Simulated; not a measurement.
# CH₂ClF: energies up the ladder

Wanted for CH₂ClF: energies up the ladder.

Method: the levels named in each step.

**Experimental background.**

NIST CCCBDB Release 22 (SRD 101), experimental dipoles reports, for the gas of CH2ClF: dipole moment 1.82 D.

How close the calculation comes is told below.

**1. Starting point**

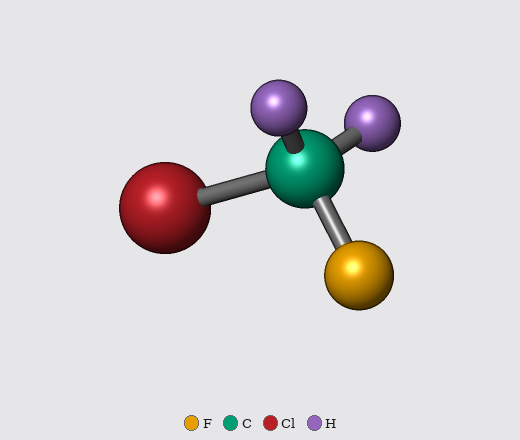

Start, viewed from a chosen angle; fluorine amber, carbon teal, chlorine red, hydrogen purple.

Structure file:

```xyz
5

F    -1.3709    0.7265   -0.0608
C    -0.7202   -0.4490    0.0682
Cl    1.0350   -0.1812    0.0016
H    -0.9744   -0.8765    1.0419
H    -1.0098   -1.0945   -0.7653
```

**2. A rough first relaxation, PBE-D4/def2-SVP**

The input, input.yaml:

```yaml
crystal:
  periodic: [false, false, false]
  atoms:
    - { symbol: F, position_ang: [-1.3709, 0.72654, -0.06083] }
    - { symbol: C, position_ang: [-0.7202, -0.44904, 0.06822] }
    - { symbol: Cl, position_ang: [1.03503, -0.18117, 0.00162] }
    - { symbol: H, position_ang: [-0.97439, -0.8765, 1.04192] }
    - { symbol: H, position_ang: [-1.00983, -1.09446, -0.7653] }
basis:
  gaussian: { orbitals: def2-SVP }
hamiltonian:
  xc: pbe
  dispersion: d4
relax:
  f_tol: 0.03
  max_steps: 200
```

On the command line:

```
$ dft run input.yaml --threads 4 --pin off --max-ram 10240MiB --backend cpu --events-out ev --progress --plain --runs-dir out
```

What it wrote, shortened:

```text
Warning: RAYON_NUM_THREADS=4 ignored (pool sized by the plan → 4); use --threads N
[...]
Functional definition: PBE
[...]
617 factors; their error is unknown
[...]
mean field -16292.77239805 eV, -598.7483419905 hartree, gradient 6.3e-5 eV, S^2 0.000000; 0 other end points of the search recorded, 0 dependent functions left out
[...]
reference -16292.77241835 eV, -598.7483427366 hartree; 17, 17 occupied and 39, 39 virtual orbitals, 617 factors
relax step   1: F+E_penalty+E_count = -16292.83241050 eV  Δ(F+E_penalty+E_count) = +0.000e0 eV  max|allowed force component| = 5.671e-1 eV/Å  Δτ_max = 0.0000 Å  (22 SCF iters, accepted)
[...]
relax step   4: F+E_penalty+E_count = -16292.85861282 eV  Δ(F+E_penalty+E_count) = -7.144e-5 eV  max|allowed force component| = 5.648e-2 eV/Å  Δτ_max = 0.0042 Å  (28 SCF iters, accepted)
[...]
relax step   5: F+E_penalty+E_count = -16292.85871912 eV  Δ(F+E_penalty+E_count) = -1.063e-4 eV  max|allowed force component| = 2.454e-3 eV/Å  Δτ_max = 0.0018 Å  (21 SCF iters, accepted)
617 factors; their error is unknown
mean field -16292.79881007 eV, -598.7493126143 hartree, gradient 8.9e-6 eV, S^2 0.000000; 1 other end points of the search recorded, 0 dependent functions left out
[...]
reference -16292.79883032 eV, -598.7493133586 hartree; 17, 17 occupied and 39, 39 virtual orbitals, 617 factors
Total energy: -16292.85873937 eV, -598.7515149757 hartree
Atom 0 at    -1.391253     0.748772    -0.063092 Å, force     0.000755    -0.000784     0.000080 eV/Å
Atom 1 at    -0.731021    -0.430825     0.066276 Å, force     0.000802     0.000669    -0.000098 eV/Å
Atom 2 at     1.046922    -0.194803     0.003002 Å, force    -0.000840     0.000301    -0.000020 eV/Å
Atom 3 at    -0.964662    -0.889155     1.049397 Å, force    -0.000310     0.000201     0.002454 eV/Å
Atom 4 at    -1.000276    -1.108619    -0.769953 Å, force    -0.000406    -0.000387    -0.002417 eV/Å
Dipole moment:    -0.178656    -0.300162     0.039705 e Å
```

Run time: 5.1 s. Hardware: 4 threads of Intel Xeon at 2.50GHz (Skylake/Cascade Lake), shared host; peak memory 0.13 GiB.

Step by step:

```
step  E - E(step 1) (eV)  largest force component (eV/Å)
   1              0.0000                          0.5671
   2             -0.0242                          0.1926
   3             -0.0261                          0.0956
   4             -0.0262                          0.0565
   5             -0.0263                          0.0025
```

Step 1 is the start.

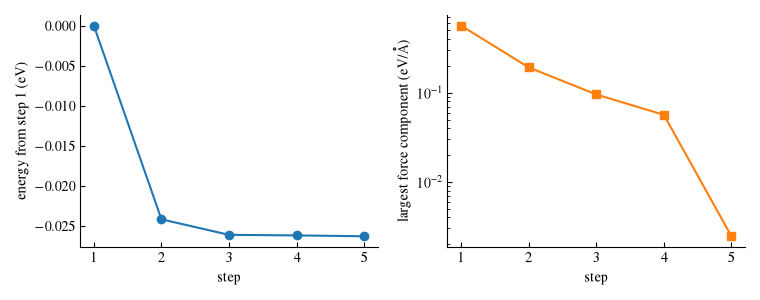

Energy and largest force along the relaxation.

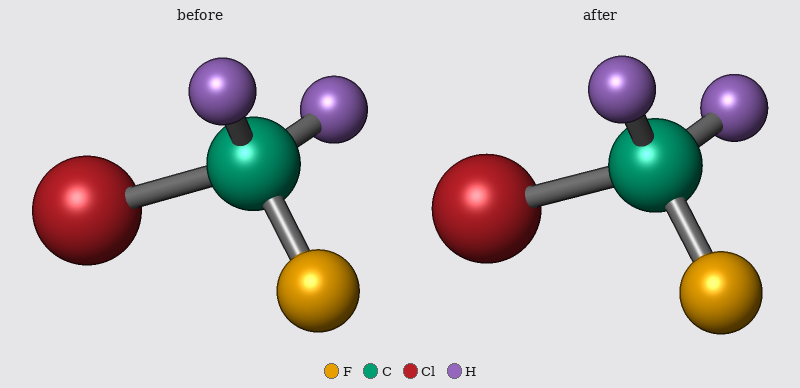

Before and after, at one scale. The change is too small to see at this scale.

Before: Bond lengths: F1–C2 1.350 Å, C2–Cl3 1.777 Å, C2–H4 1.093 Å, C2–H5 1.093 Å. Angles: F1–C2–Cl3 110.0°, F1–C2–H4 108.3°, F1–C2–H5 108.3°, Cl3–C2–H4 108.8°, Cl3–C2–H5 108.8°, H4–C2–H5 112.7°.

After: Bond lengths: F1–C2 1.358 Å, C2–Cl3 1.795 Å, C2–H4 1.110 Å, C2–H5 1.110 Å. Angles: F1–C2–Cl3 111.4°, F1–C2–H4 109.9°, F1–C2–H5 109.9°, Cl3–C2–H4 107.1°, Cl3–C2–H5 107.1°, H4–C2–H5 111.4°.

**3. Relaxation, PBE0-D4/def2-TZVPP**

The input, input.yaml:

```yaml
crystal:
  periodic: [false, false, false]
  atoms:
    - { symbol: F, position_ang: [-1.39125334, 0.74877199, -0.06309213] }
    - { symbol: C, position_ang: [-0.73102058, -0.43082496, 0.06627597] }
    - { symbol: Cl, position_ang: [1.04692166, -0.19480276, 0.00300199] }
    - { symbol: H, position_ang: [-0.96466205, -0.88915507, 1.04939737] }
    - { symbol: H, position_ang: [-1.00027568, -1.10861921, -0.76995321] }
basis:
  gaussian: { orbitals: def2-TZVPP }
hamiltonian:
  xc: pbe0
  dispersion: d4
relax:
  f_tol: 0.002
  max_steps: 150
```

On the command line:

```
$ dft run input.yaml --threads 4 --pin off --max-ram 10240MiB --backend cpu --events-out ev --progress --plain --runs-dir out
```

What it wrote, shortened:

```text
Warning: RAYON_NUM_THREADS=4 ignored (pool sized by the plan → 4); use --threads N
[...]
Functional definition: PBE0
[...]
779 factors; their error is unknown
[...]
mean field -16302.95140441 eV, -599.1224135748 hartree, gradient 7.1e-5 eV, S^2 0.000000; 0 other end points of the search recorded, 0 dependent functions left out
[...]
reference -16302.95142455 eV, -599.1224143149 hartree; 17, 17 occupied and 115, 115 virtual orbitals, 779 factors
relax step   1: F+E_penalty+E_count = -16303.00049868 eV  Δ(F+E_penalty+E_count) = +0.000e0 eV  max|allowed force component| = 6.015e-1 eV/Å  Δτ_max = 0.0000 Å  (26 SCF iters, accepted)
[...]
relax step   5: F+E_penalty+E_count = -16303.02722707 eV  Δ(F+E_penalty+E_count) = -6.017e-5 eV  max|allowed force component| = 1.004e-2 eV/Å  Δτ_max = 0.0015 Å  (32 SCF iters, accepted)
[...]
relax step   6: F+E_penalty+E_count = -16303.02722850 eV  Δ(F+E_penalty+E_count) = -1.427e-6 eV  max|allowed force component| = 9.011e-4 eV/Å  Δτ_max = 0.0002 Å  (32 SCF iters, accepted)
779 factors; their error is unknown
[...]
mean field -16302.97806362 eV, -599.1233932828 hartree, gradient 2.2e-5 eV, S^2 0.000000; 1 other end points of the search recorded, 0 dependent functions left out
[...]
reference -16302.97808360 eV, -599.1233940168 hartree; 17, 17 occupied and 115, 115 virtual orbitals, 779 factors
Total energy: -16303.02724847 eV, -599.1252007925 hartree
Atom 0 at    -1.378070     0.736839    -0.061911 Å, force     0.000111     0.000901    -0.000111 eV/Å
Atom 1 at    -0.724853    -0.442439     0.067556 Å, force    -0.000300    -0.000358     0.000049 eV/Å
Atom 2 at     1.022466    -0.192416     0.003193 Å, force    -0.000427     0.000069    -0.000000 eV/Å
Atom 3 at    -0.962357    -0.880099     1.035431 Å, force     0.000305    -0.000321    -0.000096 eV/Å
Atom 4 at    -0.997476    -1.096514    -0.758639 Å, force     0.000310    -0.000291     0.000158 eV/Å
Dipole moment:    -0.169151    -0.328082     0.042887 e Å
```

Run time: 14 s. Hardware: 4 threads of Intel Xeon at 2.50GHz (Skylake/Cascade Lake), shared host; peak memory 0.22 GiB.

Relaxation path:

```csv
step,energy from step 1 (eV),largest force component (eV/Å)
1,0.0000,0.6015
2,-0.0231,0.2862
3,-0.0264,0.1339
4,-0.0267,0.0530
5,-0.0267,0.0100
6,-0.0267,0.0009
```

Step 1 is the start.

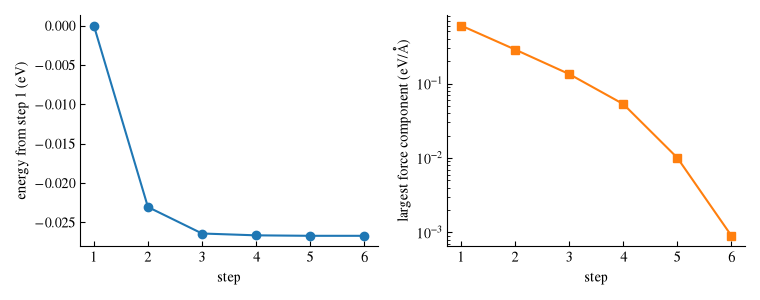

Energy and largest force along the relaxation.

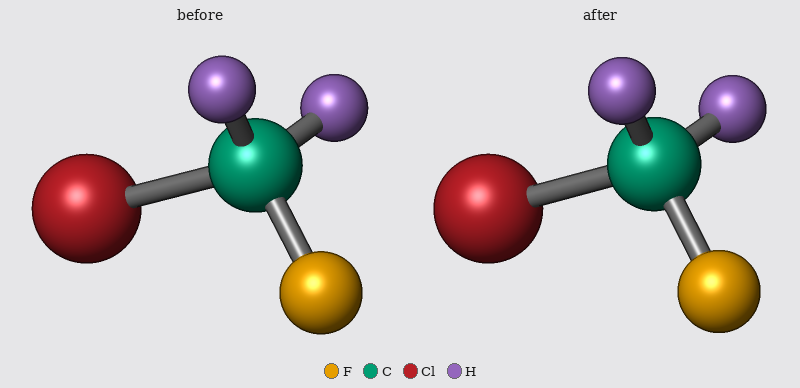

The structure before (left) and after (right) the relaxation, drawn at the same scale. The change is too small to see at this scale.

Before: Bond lengths: F1–C2 1.358 Å, C2–Cl3 1.795 Å, C2–H4 1.110 Å, C2–H5 1.110 Å. Angles: F1–C2–Cl3 111.4°, F1–C2–H4 109.9°, F1–C2–H5 109.9°, Cl3–C2–H4 107.1°, Cl3–C2–H5 107.1°, H4–C2–H5 111.4°.

After: Bond lengths: F1–C2 1.354 Å, C2–Cl3 1.766 Å, C2–H4 1.088 Å, C2–H5 1.088 Å. Angles: F1–C2–Cl3 110.5°, F1–C2–H4 109.3°, F1–C2–H5 109.3°, Cl3–C2–H4 107.8°, Cl3–C2–H5 107.8°, H4–C2–H5 112.3°.

**4. Frequencies, PBE0-D4/def2-TZVPP**

The input, input.yaml:

```yaml
crystal:
  periodic: [false, false, false]
  atoms:
    - { symbol: F, position_ang: [-1.37807033, 0.73683915, -0.06191076] }
    - { symbol: C, position_ang: [-0.72485333, -0.4424392, 0.06755625] }
    - { symbol: Cl, position_ang: [1.02246621, -0.19241642, 0.00319284] }
    - { symbol: H, position_ang: [-0.96235689, -0.88009947, 1.03543085] }
    - { symbol: H, position_ang: [-0.99747565, -1.09651408, -0.75863919] }
basis:
  gaussian: { orbitals: def2-TZVPP }
hamiltonian:
  xc: pbe0
  dispersion: d4
phonons: {}
```

On the command line:

```
$ dft run input.yaml --threads 4 --pin off --max-ram 10240MiB --backend cpu --events-out ev --progress --plain --runs-dir out
```

What it wrote, shortened:

```text
Warning: RAYON_NUM_THREADS=4 ignored (pool sized by the plan → 4); use --threads N
[...]
[... 1 set-up line as earlier in the session ...]
[...]
779 factors; their error is unknown
[...]
mean field -16302.97806361 eV, -599.1233932823 hartree, gradient 6.9e-5 eV, S^2 0.000000; 0 other end points of the search recorded, 0 dependent functions left out
[...]
reference -16302.97808359 eV, -599.1233940164 hartree; 17, 17 occupied and 115, 115 virtual orbitals, 779 factors
[...]
779 factors; their error is unknown
[...]
mean field -16302.97797031 eV, -599.1233898537 hartree, gradient 1.7e-6 eV, S^2 0.000000; 0 other end points of the search recorded, 0 dependent functions left out
[...]
reference -16302.97799028 eV, -599.1233905874 hartree; 17, 17 occupied and 115, 115 virtual orbitals, 779 factors
[...]
779 factors; their error is unknown
[...]
779 factors; their error is unknown
mean field -16302.97797670 eV, -599.1233900883 hartree, gradient 1.7e-6 eV, S^2 0.000000; 0 other end points of the search recorded, 0 dependent functions left out
[...]
reference -16302.97799667 eV, -599.1233908221 hartree; 17, 17 occupied and 115, 115 virtual orbitals, 779 factors
Total energy: -16303.02724846 eV, -599.1252007920 hartree
Atom 0 at    -1.378070     0.736839    -0.061911 Å, force     0.000110     0.000901    -0.000111 eV/Å
Atom 1 at    -0.724853    -0.442439     0.067556 Å, force    -0.000298    -0.000358     0.000049 eV/Å
Atom 2 at     1.022466    -0.192416     0.003193 Å, force    -0.000428     0.000069     0.000000 eV/Å
Atom 3 at    -0.962357    -0.880099     1.035431 Å, force     0.000305    -0.000321    -0.000095 eV/Å
Atom 4 at    -0.997476    -1.096514    -0.758639 Å, force     0.000310    -0.000291     0.000157 eV/Å
Dipole moment:    -0.169152    -0.328083     0.042887 e Å
Vibrations: 388.40 769.68 1010.07 1112.03 1260.02 1374.20 1499.27 3095.56 3171.13 cm⁻¹, zero-point energy 0.848074 eV
```

Wall time 27 s (4 threads of Intel Xeon at 2.50GHz (Skylake/Cascade Lake), shared host); peak memory 0.22 GiB.

Harmonic frequencies (cm⁻¹; negative: imaginary): 388, 770, 1010, 1112, 1260, 1374, 1499, 3096, 3171.

**5. Single point, PBE-D4/def2-TZVPP**

input.yaml: that of step 4 with these lines changed.

```diff
@@ -11,4 +11,3 @@
 hamiltonian:
-  xc: pbe0
+  xc: pbe
   dispersion: d4
-phonons: {}
```

On the command line:

```
$ dft run input.yaml --threads 4 --pin off --max-ram 10240MiB --backend cpu --events-out ev --progress --plain --runs-dir out
```

What it wrote:

```text
Warning: RAYON_NUM_THREADS=4 ignored (pool sized by the plan → 4); use --threads N
Engine: dft, x86_64-unknown-linux-gnu
[... 1 set-up line as earlier in the session ...]
  parameter kappa = 0.804
  parameter beta = 0.06672455060314922
  exchange = pbe_x(kappa = kappa, mu = beta*pi^2/3)
  correlation = pbe_c(beta = beta)
748 factors; their error is unknown
mean field evaluation 1: about -16299.0540 eV, gradient 3.7e1 eV
mean field evaluation 2: about -16294.9462 eV, gradient 5.6e1 eV
mean field evaluation 4: about -16301.8929 eV, gradient 2.7e0 eV
mean field evaluation 8: about -16301.8828 eV, gradient 3.5e-1 eV
mean field evaluation 16: about -16301.8829 eV, gradient 1.6e-5 eV
mean field -16301.88291027 eV, -599.0831471393 hartree, gradient 1.6e-5 eV, S^2 0.000000; 0 other end points of the search recorded, 0 dependent functions left out
reference -16301.88293756 eV, -599.0831481424 hartree; 17, 17 occupied and 115, 115 virtual orbitals, 748 factors
Total energy: -16301.94298412 eV, -599.0853548125 hartree
```

It took 1 s on 4 threads of Intel Xeon at 2.50GHz (Skylake/Cascade Lake), shared host; peak memory 0.14 GiB.

**6. Single point, r2SCAN-D4/def2-TZVPP**

input.yaml: that of step 5 with these lines changed.

```diff
@@ -11,3 +11,3 @@
 hamiltonian:
-  xc: pbe
+  xc: r2scan
   dispersion: d4
```

On the command line:

```
$ dft run input.yaml --threads 4 --pin off --max-ram 10240MiB --backend cpu --events-out ev --progress --plain --runs-dir out
```

What it wrote:

```text
Warning: RAYON_NUM_THREADS=4 ignored (pool sized by the plan → 4); use --threads N
[... 1 set-up line as earlier in the session ...]
Functional definition: r2SCAN
  parameter k0 = 0.174
  parameter k1 = 0.065
  parameter a1 = 4.9479
  exchange = r2scan_x(k0 = k0, k1 = k1, a1 = a1)
  correlation = r2scan_c
748 factors; their error is unknown
mean field evaluation 1: about -16306.2506 eV, gradient 3.2e1 eV
mean field evaluation 2: about -16304.2398 eV, gradient 4.5e1 eV
mean field evaluation 4: about -16308.3626 eV, gradient 1.5e0 eV
mean field evaluation 8: about -16308.3663 eV, gradient 3.4e-2 eV
mean field evaluation 16: about -16308.3448 eV, gradient 7.6e-5 eV
mean field -16308.34480026 eV, -599.3206172163 hartree, gradient 7.6e-5 eV, S^2 0.000000; 0 other end points of the search recorded, 0 dependent functions left out
reference -16308.34480754 eV, -599.3206174841 hartree; 17, 17 occupied and 115, 115 virtual orbitals, 748 factors
Total energy: -16308.35834379 eV, -599.3211149319 hartree
```

Wall time 2.2 s (4 threads of Intel Xeon at 2.50GHz (Skylake/Cascade Lake), shared host); peak memory 0.16 GiB.

**7. Single point, B3LYP-D4/def2-TZVPP**

input.yaml: that of step 6 with these lines changed.

```diff
@@ -11,3 +11,3 @@
 hamiltonian:
-  xc: r2scan
+  xc: { name: B3LYP }
   dispersion: d4
```

On the command line:

```
$ dft run input.yaml --threads 4 --pin off --max-ram 10240MiB --backend cpu --events-out ev --progress --plain --runs-dir out
```

What it wrote:

```text
Warning: RAYON_NUM_THREADS=4 ignored (pool sized by the plan → 4); use --threads N
[... 1 set-up line as earlier in the session ...]
Functional definition: B3LYP
  parameter a0 = 0.2
  parameter ax = 0.72
  parameter ac = 0.81
  exchange = (1 - a0 - ax)*slater_x + ax*b88_x + a0*exact_x
  correlation = (1 - ac)*vwn_rpa_c + ac*lyp_c
767 factors; their error is unknown
mean field evaluation 1: about -16309.8205 eV, gradient 2.9e1 eV
mean field evaluation 2: about -16308.9508 eV, gradient 3.7e1 eV
mean field evaluation 4: about -16311.4244 eV, gradient 1.5e0 eV
mean field evaluation 8: about -16311.4265 eV, gradient 1.8e-2 eV
mean field evaluation 16: about -16311.4516 eV, gradient 5.3e-5 eV
mean field -16311.45164758 eV, -599.4347917496 hartree, gradient 5.3e-5 eV, S^2 0.000000; 0 other end points of the search recorded, 0 dependent functions left out
reference -16311.45184162 eV, -599.4347988804 hartree; 17, 17 occupied and 115, 115 virtual orbitals, 767 factors
Total energy: -16311.54962047 eV, -599.4383921869 hartree
```

Run time: 1.4 s. Hardware: 4 threads of Intel Xeon at 2.50GHz (Skylake/Cascade Lake), shared host; peak memory 0.21 GiB.

**8. Single point, wB97M-V/def2-TZVPP**

input.yaml: that of step 7 with these lines changed.

```diff
@@ -11,3 +11,2 @@
 hamiltonian:
-  xc: { name: B3LYP }
-  dispersion: d4
+  xc: { name: wB97M-V }
```

On the command line:

```
$ dft run input.yaml --threads 4 --pin off --max-ram 10240MiB --backend cpu --events-out ev --progress --plain --runs-dir out
```

What it wrote, shortened:

```text
Warning: RAYON_NUM_THREADS=4 ignored (pool sized by the plan → 4); use --threads N
[...]
Functional definition: wB97M-V
[...]
  gx(w, u) = 1 - cx + cx01*u + cx10*w
  gss(w, u) = css00 + css04*u^4 + css10*w + css20*w^2 + css43*w^4*u^3
  gos(w, u) = cos00 + cos10*w + (cos20 + cos21*u)*w^2 + (cos60 + cos61*u)*w^6
[...]
      + integral(e_c_pw_mod_opposite_spin*gos(b97_w_opposite, b97_u_opposite)) + vv10(b, c)
764 factors; their error is unknown
147 factors; integrals over basis functions are off by at most 3.6e-5 eV
[...]
mean field -16309.10631149 eV, -599.3486022378 hartree, gradient 1.8e-5 eV, S^2 0.000000; 0 other end points of the search recorded, 0 dependent functions left out
reference -16309.10634260 eV, -599.3486033811 hartree; 17, 17 occupied and 115, 115 virtual orbitals, 764 factors
Total energy: -16309.10634260 eV, -599.3486033811 hartree
```

It took 3.5 s on 4 threads of Intel Xeon at 2.50GHz (Skylake/Cascade Lake), shared host; peak memory 0.27 GiB.

**9. Single point, B2PLYP/def2-TZVPP**

input.yaml: that of step 8 with these lines changed.

```diff
@@ -11,2 +11,2 @@
 hamiltonian:
-  xc: { name: wB97M-V }
+  xc: { name: B2PLYP }
```

On the command line:

```
$ dft run input.yaml --threads 4 --pin off --max-ram 10240MiB --backend cpu --events-out ev --progress --plain --runs-dir out
```

What it wrote, shortened:

```text
Warning: RAYON_NUM_THREADS=4 ignored (pool sized by the plan → 4); use --threads N
[...]
Functional definition: B2PLYP
[...]
803 factors; integrals over basis functions are off by at most 9.0e-4 eV
[...]
mean field -16299.61719250 eV, -598.9998835469 hartree, gradient 7.1e-6 eV, S^2 0.000000; 0 other end points of the search recorded, 0 dependent functions left out
7 core orbitals not correlated: weight in the atoms' cores, before any rotation towards them, 1.000 or more for the frozen orbitals, at most 0.000 for the correlated occupied ones
reference -16299.61731453 eV, -598.9998880315 hartree; 10, 10 occupied and 115, 115 virtual orbitals, 803 factors
second order -19.93516597 eV of doubles, -0.00000000 eV of singles
Total energy: -16304.99980934 eV, -599.1976910675 hartree
```

Run time: 2.3 s. Hardware: 4 threads of Intel Xeon at 2.50GHz (Skylake/Cascade Lake), shared host; peak memory 0.2 GiB.

**10. Single point, LDA/def2-TZVPP**

input.yaml: that of step 9 with these lines changed.

```diff
@@ -11,2 +11,2 @@
 hamiltonian:
-  xc: { name: B2PLYP }
+  xc: lda
```

On the command line:

```
$ dft run input.yaml --threads 4 --pin off --max-ram 10240MiB --backend cpu --events-out ev --progress --plain --runs-dir out
```

What it wrote:

```text
Warning: RAYON_NUM_THREADS=4 ignored (pool sized by the plan → 4); use --threads N
[... 1 set-up line as earlier in the session ...]
Functional definition: SPW92
  exchange = slater_x
  correlation = pw_c
748 factors; their error is unknown
mean field evaluation 1: about -16240.1217 eV, gradient 3.8e1 eV
mean field evaluation 2: about -16235.4991 eV, gradient 5.8e1 eV
mean field evaluation 4: about -16243.1815 eV, gradient 2.9e0 eV
mean field evaluation 8: about -16243.1744 eV, gradient 3.4e-1 eV
mean field evaluation 16: about -16243.1745 eV, gradient 1.4e-5 eV
mean field -16243.17447695 eV, -596.9256520086 hartree, gradient 1.4e-5 eV, S^2 0.000000; 0 other end points of the search recorded, 0 dependent functions left out
reference -16243.17450224 eV, -596.9256529383 hartree; 17, 17 occupied and 115, 115 virtual orbitals, 748 factors
Total energy: -16243.17450224 eV, -596.9256529383 hartree
```

Wall time 0.86 s (4 threads of Intel Xeon at 2.50GHz (Skylake/Cascade Lake), shared host); peak memory 0.13 GiB.

**11. Single point, PBE0-D4/def2-SVP**

input.yaml: that of step 10 with these lines changed.

```diff
@@ -9,4 +9,5 @@
 basis:
-  gaussian: { orbitals: def2-TZVPP }
+  gaussian: { orbitals: def2-SVP }
 hamiltonian:
-  xc: lda
+  xc: pbe0
+  dispersion: d4
```

On the command line:

```
$ dft run input.yaml --threads 4 --pin off --max-ram 10240MiB --backend cpu --events-out ev --progress --plain --runs-dir out
```

What it wrote:

```text
Warning: RAYON_NUM_THREADS=4 ignored (pool sized by the plan → 4); use --threads N
[... 2 set-up lines as earlier in the session ...]
  parameter a = 0.25
[... 2 set-up lines as earlier in the session ...]
  exchange = (1 - a)*pbe_x(kappa = kappa, mu = beta*pi^2/3) + a*exact_x
[... 1 set-up line as earlier in the session ...]
541 factors; integrals over basis functions are off by at most 1.3e-3 eV
mean field evaluation 1: about -16293.1074 eV, gradient 2.0e1 eV
mean field evaluation 2: about -16293.0798 eV, gradient 2.1e1 eV
mean field evaluation 4: about -16293.8237 eV, gradient 6.9e-1 eV
mean field evaluation 8: about -16293.9696 eV, gradient 4.9e-2 eV
mean field evaluation 16: about -16293.9696 eV, gradient 5.9e-5 eV
mean field -16293.96963167 eV, -598.7923395147 hartree, gradient 5.9e-5 eV, S^2 0.000000; 0 other end points of the search recorded, 0 dependent functions left out
reference -16293.96964723 eV, -598.7923400862 hartree; 17, 17 occupied and 39, 39 virtual orbitals, 541 factors
Total energy: -16294.01881210 eV, -598.7941468619 hartree
```

Run time: 0.81 s. Hardware: 4 threads of Intel Xeon at 2.50GHz (Skylake/Cascade Lake), shared host; peak memory 0.1 GiB.

**12. Single point, PBE-D4/def2-SVP**

input.yaml: that of step 11 with these lines changed.

```diff
@@ -11,3 +11,3 @@
 hamiltonian:
-  xc: pbe0
+  xc: pbe
   dispersion: d4
```

On the command line:

```
$ dft run input.yaml --threads 4 --pin off --max-ram 10240MiB --backend cpu --events-out ev --progress --plain --runs-dir out
```

What it wrote, shortened:

```text
Warning: RAYON_NUM_THREADS=4 ignored (pool sized by the plan → 4); use --threads N
[... 6 set-up lines as earlier in the session ...]
617 factors; their error is unknown
mean field evaluation 1: about -16291.0367 eV, gradient 2.8e1 eV
mean field evaluation 2: about -16289.3257 eV, gradient 3.9e1 eV
mean field evaluation 4: about -16292.8048 eV, gradient 1.2e0 eV
mean field evaluation 8: about -16292.8073 eV, gradient 1.2e-2 eV
mean field -16292.77209677 eV, -598.7483309186 hartree, gradient 4.8e-5 eV, S^2 0.000000; 0 other end points of the search recorded, 0 dependent functions left out
reference -16292.77211695 eV, -598.7483316605 hartree; 17, 17 occupied and 39, 39 virtual orbitals, 617 factors
Total energy: -16292.83216351 eV, -598.7505383306 hartree
```

It took 0.54 s on 4 threads of Intel Xeon at 2.50GHz (Skylake/Cascade Lake), shared host; peak memory 0.098 GiB.

(Part 1 of 2 ends here.)
